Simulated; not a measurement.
# Run report: H2, single-point calculation

The run: single-point calculation of H2. Method and program: RKS PBE0-D4/def2-TZVPP.

The geometry comes from this level: PBE0-D4/def2-TZVP.

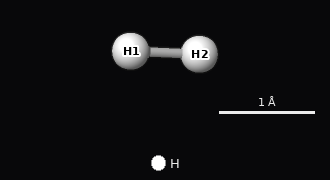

Figure 1. The structure (ball-and-stick view, seen at an oblique angle; atoms are numbered from 1 in the order of the input).

**The input**
```yaml
crystal:
  periodic: [false, false, false]
  atoms:
    - {symbol: H, position_ang: [-1.829644, 0.394700, 0.328632]}
    - {symbol: H, position_ang: [-1.343666, 0.946813, 0.454167]}
basis:
  gaussian: {orbitals: def2-TZVPP}
hamiltonian: {xc: pbe0, dispersion: d4}
output: {orbitals: {seedname: orbitals}}
```

Run as:
```bash
dft run in.yaml --threads 4 --pin off --events-out ev --progress --plain --max-ram 9574MiB
```

**Log**
```
Functional definition: PBE0
  name "PBE0"
  cite "Adamo & Barone, J. Chem. Phys. 110, 6158 (1999) doi:10.1063/1.478522"
  cite "Perdew, Burke & Ernzerhof, Phys. Rev. Lett. 77, 3865 (1996) doi:10.1103/PhysRevLett.77.3865"
  parent pbe
  parameter a = 0.25
  parameter kappa = 0.804
  parameter beta = 0.06672455060314922
  exchange = (1 - a)*pbe_x(kappa = kappa, mu = beta*pi^2/3) + a*exact_x
  correlation = pbe_c(beta = beta)
118 factors; their error is unknown
mean field evaluation 1: about -31.7065 eV, gradient 5.4e0 eV
mean field evaluation 2: about -31.7951 eV, gradient 8.1e-1 eV
mean field evaluation 4: about -31.7961 eV, gradient 1.1e-1 eV
mean field evaluation 8: about -31.7961 eV, gradient 5.5e-5 eV
mean field -31.79610749 eV, -1.1684853981 hartree, gradient 5.5e-5 eV, S^2 0.000000; 0 other end points of the search recorded, 0 dependent functions left out
reference -31.79612348 eV, -1.1684859858 hartree; 1, 1 occupied and 27, 27 virtual orbitals, 118 factors
Total energy: -31.79773004 eV, -1.1685450256 hartree
```

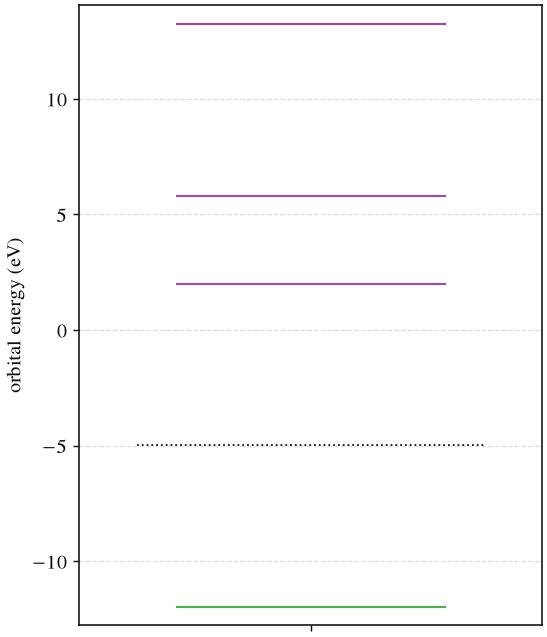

Figure 2. Orbital energies near the frontier; the dotted line parts filled from empty levels, and levels within 0.02 eV of each other stand side by side. Highest filled −11.97 eV, lowest empty 1.98 eV, 13.95 eV apart.

**Key numbers**

```json
{"quantity": "outcome", "value": "converged"}
{"quantity": "total energy", "value": "−31.7977 eV"}
{"quantity": "mean-field energy", "value": "−31.7961 eV"}
{"quantity": "dispersion energy", "value": "−0.0016 eV"}
{"quantity": "SCF solution under orbital rotations", "value": "stable"}
{"quantity": "HOMO", "value": "−11.97 eV"}
{"quantity": "LUMO", "value": "1.98 eV"}
{"quantity": "hardware", "value": "4 threads of AMD EPYC, 180 GiB of memory available, shared host"}
{"quantity": "peak memory", "value": "0.42 GiB"}
```

The PBE0-D4/def2-TZVPP run behind this (2 atoms in its input) took 0.25 s (wall time) on 4 threads of AMD EPYC. The machine was shared with other jobs. The program was a development build.
